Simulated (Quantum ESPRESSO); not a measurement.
**W: single-point calculation (part 1 of 3)**

System: W (Im-3m, 1 atom in the cell).
Method: Kohn-Sham DFT of a periodic cell, LDA with D2, PseudoDojo 0.4.1 SR LDA stringent (Quantum ESPRESSO 7.5).

The structure derives from an entry of the Crystallography Open Database. The geometry was changed: volume scaled by 1.15.

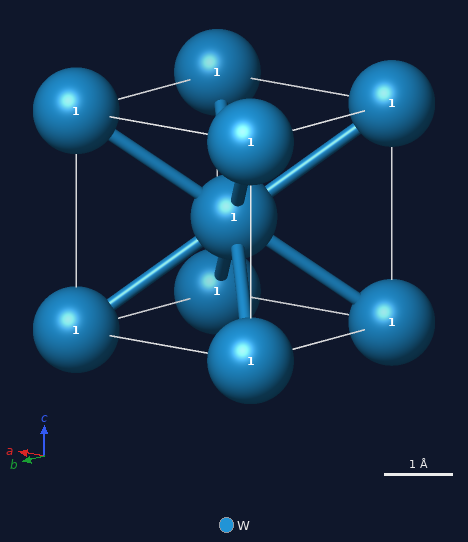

**Figure 1.** The structure as given in the input (ball-and-stick view of the cell 2 times as large as that of the calculation, set on its symmetry axes, seen at an oblique angle; atoms are numbered from 1 in the order of the input). An atom can appear more than once, as a periodic image. Near neighbours in the periodic cell (some may lie outside the picture): W has 8 W at 2.87 Å.

Input file:
```
&CONTROL
  calculation = 'scf'
  prefix = 'pwscf'
  outdir = './tmp'
  pseudo_dir = './pseudo'
  tprnfor = .true.
  tstress = .true.
  disk_io = 'nowf'
/
&SYSTEM
  space_group = 229
  A = 3.31561265
  nat = 1
  ntyp = 1
  ecutwfc = 124
  nbnd = 48
  occupations = 'smearing'
  smearing = 'mp'
  degauss = 0.01469973
  noncolin = .true.
  starting_magnetization(1) = 0.0179
  angle1(1) = 90
  angle2(1) = 0
  vdw_corr = 'grimme-d2'
/
&ELECTRONS
  conv_thr = 2d-10
  electron_maxstep = 120
  mixing_beta = 0.3
/
ATOMIC_SPECIES
W    183.8400 W.upf
ATOMIC_POSITIONS crystal_sg
W      0.0000000000    0.0000000000    0.0000000000
K_POINTS automatic
8 8 8 0 0 0
```

Machine: 1 thread of Arm Neoverse V2, 24 GiB of memory available, shared host.

Launched with:
```bash
OMP_NUM_THREADS=1 pw.x -in pw.in > pw.out
```

Log:
```
This program is part of the open-source Quantum ESPRESSO suite
     for quantum simulation of materials; please cite
         "P. Giannozzi et al., J. Phys.:Condens. Matter 21 395502 (2009);
         "P. Giannozzi et al., J. Phys.:Condens. Matter 29 465901 (2017);
         "P. Giannozzi et al., J. Chem. Phys. 152 154105 (2020);
          URL
     in publications or presentations arising from this work. More details at

     G-vector sticks info
     --------------------
     sticks:   dense  smooth     PW     G-vecs:    dense   smooth      PW
     Sum        1105    1105    333                22879    22879    3781

     Using Slab Decomposition

     bravais-lattice index     =            3
     lattice parameter (alat)  =       6.2656  a.u.
     unit-cell volume          =     122.9866 (a.u.)^3
     number of atoms/cell      =            1
     number of atomic types    =            1
     number of electrons       =        28.00
     number of Kohn-Sham states=           48
     kinetic-energy cutoff     =     124.0000  Ry
     charge density cutoff     =     496.0000  Ry
     scf convergence threshold =      2.0E-10
     mixing beta               =       0.3000
     number of iterations used =            8  plain     mixing
     Exchange-correlation= SLA  PW   NOGX NOGC
                           (   1   4   0   0   0   0   0)
     Noncollinear calculation without spin-orbit

     celldm(1)=   6.265600  celldm(2)=   0.000000  celldm(3)=   0.000000
     celldm(4)=   0.000000  celldm(5)=   0.000000  celldm(6)=   0.000000

     crystal axes: (cart. coord. in units of alat)
               a(1) = (   0.500000   0.500000   0.500000 )
               a(2) = (  -0.500000   0.500000   0.500000 )
               a(3) = (  -0.500000  -0.500000   0.500000 )

     reciprocal axes: (cart. coord. in units 2 pi/alat)
               b(1) = (  1.000000  0.000000  1.000000 )
               b(2) = ( -1.000000  1.000000  0.000000 )
               b(3) = (  0.000000 -1.000000  1.000000 )

     PseudoPot. # 1 for W  read from file:
     W.upf
     Pseudo is Norm-conserving + core correction, Zval = 28.0
     Generated using ONCVPSP code by D. R. Hamann
     Using radial grid of 1380 points,  8 beta functions with:
                l(1) =   0
                l(2) =   0
                l(3) =   1
                l(4) =   1
                l(5) =   2
                l(6) =   2
                l(7) =   3
                l(8) =   3

     atomic species   valence    mass     pseudopotential
     W                28.00   183.84000     W ( 1.00)

     16 Sym. Ops., with inversion, found

   Cartesian axes

     site n.     atom                  positions (alat units)
         1        W      tau(   1) = (   0.0000000   0.0000000   0.0000000  )

     -------------------------------------------------
     Parameters for Dispersion (Grimme-D2) Correction:
     -------------------------------------------------
       atom      VdW radius       C_6

        W          3.349       2818.308

     number of k points=    59  Methfessel-Paxton smearing, width (Ry)=  0.0147
                       cart. coord. in units 2pi/alat
        k(    1) = (   0.0000000   0.0000000   0.0000000), wk =   0.0019531
        k(    2) = (   0.0000000  -0.1250000   0.1250000), wk =   0.0078125
        k(    3) = (   0.0000000  -0.2500000   0.2500000), wk =   0.0078125
        k(    4) = (   0.0000000  -0.3750000   0.3750000), wk =   0.0078125
        k(    5) = (   0.0000000   0.5000000  -0.5000000), wk =   0.0039062
        k(    6) = (  -0.1250000  -0.1250000   0.2500000), wk =   0.0312500
        k(    7) = (  -0.1250000  -0.2500000   0.3750000), wk =   0.0312500
        k(    8) = (  -0.1250000   0.6250000  -0.5000000), wk =   0.0312500
        k(    9) = (  -0.2500000   0.7500000  -0.5000000), wk =   0.0312500
        k(   10) = (  -0.2500000   0.6250000  -0.3750000), wk =   0.0156250
        k(   11) = (   0.0000000   0.0000000   0.2500000), wk =   0.0078125
        k(   12) = (   0.0000000  -0.1250000   0.3750000), wk =   0.0156250
        k(   13) = (   0.0000000  -0.2500000   0.5000000), wk =   0.0156250
        k(   14) = (   0.0000000   0.6250000  -0.3750000), wk =   0.0078125
        k(   15) = (  -0.1250000  -0.1250000   0.5000000), wk =   0.0312500
        k(   16) = (  -0.1250000   0.7500000  -0.3750000), wk =   0.0312500
        k(   17) = (  -0.2500000   0.2500000   0.2500000), wk =   0.0156250
        k(   18) = (  -0.2500000   0.7500000  -0.2500000), wk =   0.0156250
        k(   19) = (   0.6250000  -0.6250000   0.2500000), wk =   0.0312500
        k(   20) = (   0.5000000  -0.5000000   0.2500000), wk =   0.0156250
        k(   21) = (   0.5000000  -0.6250000   0.3750000), wk =   0.0156250
        k(   22) = (   0.0000000   0.0000000   0.5000000), wk =   0.0078125
        k(   23) = (   0.0000000  -0.1250000   0.6250000), wk =   0.0156250
        k(   24) = (   0.0000000   0.7500000  -0.2500000), wk =   0.0078125
        k(   25) = (  -0.1250000   0.8750000  -0.2500000), wk =   0.0312500
        k(   26) = (   0.5000000  -0.5000000   0.5000000), wk =   0.0039062
        k(   27) = (   0.0000000   0.0000000   0.7500000), wk =   0.0078125
        k(   28) = (   0.0000000   0.8750000  -0.1250000), wk =   0.0078125
        k(   29) = (   0.0000000   0.0000000  -1.0000000), wk =   0.0019531
        k(   30) = (  -0.1250000   0.1250000   0.0000000), wk =   0.0156250
        k(   31) = (  -0.2500000   0.2500000   0.0000000), wk =   0.0156250
        k(   32) = (  -0.3750000   0.3750000   0.0000000), wk =   0.0156250
        k(   33) = (   0.5000000  -0.5000000   0.0000000), wk =   0.0078125
        k(   34) = (   0.2500000  -0.1250000  -0.1250000), wk =   0.0156250
        k(   35) = (  -0.2500000   0.3750000  -0.1250000), wk =   0.0312500
        k(   36) = (   0.3750000  -0.1250000  -0.2500000), wk =   0.0312500
        k(   37) = (   0.6250000  -0.5000000  -0.1250000), wk =   0.0312500
        k(   38) = (  -0.5000000  -0.1250000   0.6250000), wk =   0.0312500
        k(   39) = (  -0.5000000  -0.2500000   0.7500000), wk =   0.0156250
        k(   40) = (   0.6250000  -0.3750000  -0.2500000), wk =   0.0312500
        k(   41) = (   0.2500000   0.0000000   0.0000000), wk =   0.0039062
        k(   42) = (  -0.1250000   0.3750000   0.0000000), wk =   0.0156250
        k(   43) = (   0.3750000   0.0000000  -0.1250000), wk =   0.0156250
        k(   44) = (  -0.2500000   0.5000000   0.0000000), wk =   0.0156250
        k(   45) = (   0.5000000   0.0000000  -0.2500000), wk =   0.0156250
        k(   46) = (   0.6250000  -0.3750000   0.0000000), wk =   0.0156250
        k(   47) = (   0.5000000  -0.1250000  -0.1250000), wk =   0.0156250
        k(   48) = (   0.7500000  -0.3750000  -0.1250000), wk =   0.0312500
        k(   49) = (  -0.3750000  -0.1250000   0.7500000), wk =   0.0312500
        k(   50) = (   0.2500000   0.6250000  -0.6250000), wk =   0.0156250
        k(   51) = (   0.2500000   0.5000000  -0.5000000), wk =   0.0078125
        k(   52) = (  -0.6250000   0.3750000   0.5000000), wk =   0.0312500
        k(   53) = (   0.5000000   0.0000000   0.0000000), wk =   0.0039062
        k(   54) = (  -0.1250000   0.6250000   0.0000000), wk =   0.0156250
        k(   55) = (   0.6250000   0.0000000  -0.1250000), wk =   0.0156250
        k(   56) = (   0.7500000  -0.2500000   0.0000000), wk =   0.0156250
        k(   57) = (  -0.2500000  -0.1250000   0.8750000), wk =   0.0156250
        k(   58) = (   0.7500000   0.0000000   0.0000000), wk =   0.0039062
        k(   59) = (   0.8750000  -0.1250000   0.0000000), wk =   0.0156250

     Dense  grid:    22879 G-vectors     FFT dimensions: (  40,  40,  40)

     Generating pointlists ...
     new r_m :   0.3572 (alat units)  2.2383 (a.u.) for type    1

     Initial potential from superposition of free atoms

     starting charge      27.9996, renormalised to      28.0000

 ==============================================================================
     atom number    1 relative position :    0.0000   0.0000   0.0000
     charge :    25.940843  (integrated on a sphere of radius 0.357)
     magnetization :          0.464341    0.000000    0.000000
     magnetization/charge:    0.017900    0.000000    0.000000
     polar coord.: r, theta, phi [deg] :     0.464341   90.000000    0.000000

 ==============================================================================
     Starting wfcs are   34 randomized atomic wfcs +   14 random wfcs

     Self-consistent Calculation

     iteration #  1     ecut=   124.00 Ry     beta= 0.30
     Davidson diagonalization with overlap
     ethr =  1.00E-02,  avg # of iterations =  4.0

     Threshold (ethr) on eigenvalues was too large:
     Diagonalizing with lowered threshold

     Davidson diagonalization with overlap
     ethr =  1.96E-04,  avg # of iterations =  2.5

     total energy              =    -683.49241730 Ry
     estimated scf accuracy    <       0.05464850 Ry

     total magnetization       =     0.01     0.00    -0.00 Bohr mag/cell
     absolute magnetization    =     0.02 Bohr mag/cell

     iteration #  2     ecut=   124.00 Ry     beta= 0.30
     Davidson diagonalization with overlap
     ethr =  1.95E-04,  avg # of iterations =  1.2

     total energy              =    -683.49002668 Ry
     estimated scf accuracy    <       0.01519105 Ry

     total magnetization       =     0.00    -0.00    -0.00 Bohr mag/cell
     absolute magnetization    =     0.01 Bohr mag/cell

     iteration #  3     ecut=   124.00 Ry     beta= 0.30
     Davidson diagonalization with overlap
     ethr =  5.43E-05,  avg # of iterations =  2.0

     total energy              =    -683.49185472 Ry
     estimated scf accuracy    <       0.00138867 Ry

     total magnetization       =    -0.00     0.00    -0.00 Bohr mag/cell
     absolute magnetization    =     0.01 Bohr mag/cell

     iteration #  4     ecut=   124.00 Ry     beta= 0.30
     Davidson diagonalization with overlap
     ethr =  4.96E-06,  avg # of iterations =  2.5

     total energy              =    -683.49197631 Ry
     estimated scf accuracy    <       0.00005705 Ry

     total magnetization       =     0.00     0.00    -0.00 Bohr mag/cell
     absolute magnetization    =     0.00 Bohr mag/cell

     iteration #  5     ecut=   124.00 Ry     beta= 0.30
     Davidson diagonalization with overlap
     ethr =  2.04E-07,  avg # of iterations =  2.2

     total energy              =    -683.49196457 Ry
     estimated scf accuracy    <       0.00002535 Ry

     total magnetization       =    -0.00     0.00     0.00 Bohr mag/cell
     absolute magnetization    =     0.00 Bohr mag/cell

     iteration #  6     ecut=   124.00 Ry     beta= 0.30
     Davidson diagonalization with overlap
     ethr =  9.05E-08,  avg # of iterations =  2.1

     total energy              =    -683.49197105 Ry
     estimated scf accuracy    <       0.00000048 Ry

     total magnetization       =     0.00     0.00    -0.00 Bohr mag/cell
     absolute magnetization    =     0.00 Bohr mag/cell

     iteration #  7     ecut=   124.00 Ry     beta= 0.30
     Davidson diagonalization with overlap
     ethr =  1.72E-09,  avg # of iterations =  2.5

     total energy              =    -683.49196999 Ry
     estimated scf accuracy    <       0.00000171 Ry

     total magnetization       =     0.00     0.00    -0.00 Bohr mag/cell
     absolute magnetization    =     0.00 Bohr mag/cell

     iteration #  8     ecut=   124.00 Ry     beta= 0.30
     Davidson diagonalization with overlap
     ethr =  1.72E-09,  avg # of iterations =  2.0

     total energy              =    -683.49197037 Ry
     estimated scf accuracy    <          8.4E-09 Ry

     total magnetization       =     0.00     0.00     0.00 Bohr mag/cell
     absolute magnetization    =     0.00 Bohr mag/cell

     iteration #  9     ecut=   124.00 Ry     beta= 0.30
     Davidson diagonalization with overlap
     ethr =  3.00E-11,  avg # of iterations =  2.0

     total energy              =    -683.49197037 Ry
     estimated scf accuracy    <          5.0E-10 Ry

     total magnetization       =     0.00     0.00    -0.00 Bohr mag/cell
     absolute magnetization    =     0.00 Bohr mag/cell

     iteration # 10     ecut=   124.00 Ry     beta= 0.30
     Davidson diagonalization with overlap
     ethr =  1.78E-12,  avg # of iterations =  3.0

     total energy              =    -683.49197037 Ry
     estimated scf accuracy    <          1.3E-09 Ry

     total magnetization       =     0.00     0.00     0.00 Bohr mag/cell
     absolute magnetization    =     0.00 Bohr mag/cell

     iteration # 11     ecut=   124.00 Ry     beta= 0.30
     Davidson diagonalization with overlap
     ethr =  1.78E-12,  avg # of iterations =  2.0

 ==============================================================================
     atom number    1 relative position :    0.0000   0.0000   0.0000
     charge :    25.686819  (integrated on a sphere of radius 0.357)
     magnetization :          0.000000   -0.000000    0.000000
     magnetization/charge:    0.000000   -0.000000    0.000000
     polar coord.: r, theta, phi [deg] :     0.000000   90.000000   -0.000000

 ==============================================================================

     End of self-consistent calculation

          k = 0.0000 0.0000 0.0000 (  2899 PWs)   bands (ev):

   -50.2626 -50.2626 -13.9711 -13.9711 -13.9711 -13.9711 -13.9711 -13.9711
    -4.4018  -4.4018  -4.4018  -4.4018  -4.4018  -4.4018  -4.3758  -4.3758
    -4.3758  -4.3758  -4.3758  -4.3758  -4.2701  -4.2701  15.2835  15.2835
    23.0603  23.0603  23.0603  23.0603  23.0603  23.0603  25.9463  25.9463
    25.9463  25.9463  38.3670  38.3670  38.3670  38.3670  38.3670  38.3670
    48.8773  48.8773  48.8773  48.8773  50.2441  50.2441  50.2441  50.2441

          k = 0.0000-0.1250 0.1250 (  2887 PWs)   bands (ev):

   -50.2522 -50.2522 -14.0949 -14.0949 -14.0113 -14.0113 -13.9712 -13.9712
    -4.4049  -4.4049  -4.4029  -4.4029  -4.4026  -4.4026  -4.3745  -4.3745
    -4.3732  -4.3732  -4.3726  -4.3726  -4.2742  -4.2742  15.9098  15.9098
    22.7204  22.7204  22.9518  22.9518  23.6618  23.6618  25.5352  25.5352
    25.9681  25.9681  38.7572  38.7572  39.4213  39.4213  39.4881  39.4881
    45.2455  45.2455  46.1010  46.1010  49.1848  49.1848  50.9392  50.9392

          k = 0.0000-0.2500 0.2500 (  2884 PWs)   bands (ev):

   -50.2270 -50.2270 -14.3854 -14.3854 -14.1076 -14.1075 -13.9717 -13.9717
    -4.4121  -4.4121  -4.4057  -4.4057  -4.4049  -4.4049  -4.3709  -4.3709
    -4.3667  -4.3667  -4.3645  -4.3645  -4.2834  -4.2834  17.4414  17.4414
    21.9999  21.9999  22.5376  22.5376  25.3550  25.3550  25.4353  25.4353
    26.1099  26.1099  38.1616  38.1616  38.8093  38.8093  42.2244  42.2244
    44.4816  44.4816  45.2243  45.2243  45.5037  45.5037  49.7762  49.7762
```

Run time: the LDA+D2 single point behind this took 4.2 min on one thread of Arm Neoverse V2. The machine was shared with other jobs, which can slow a run.
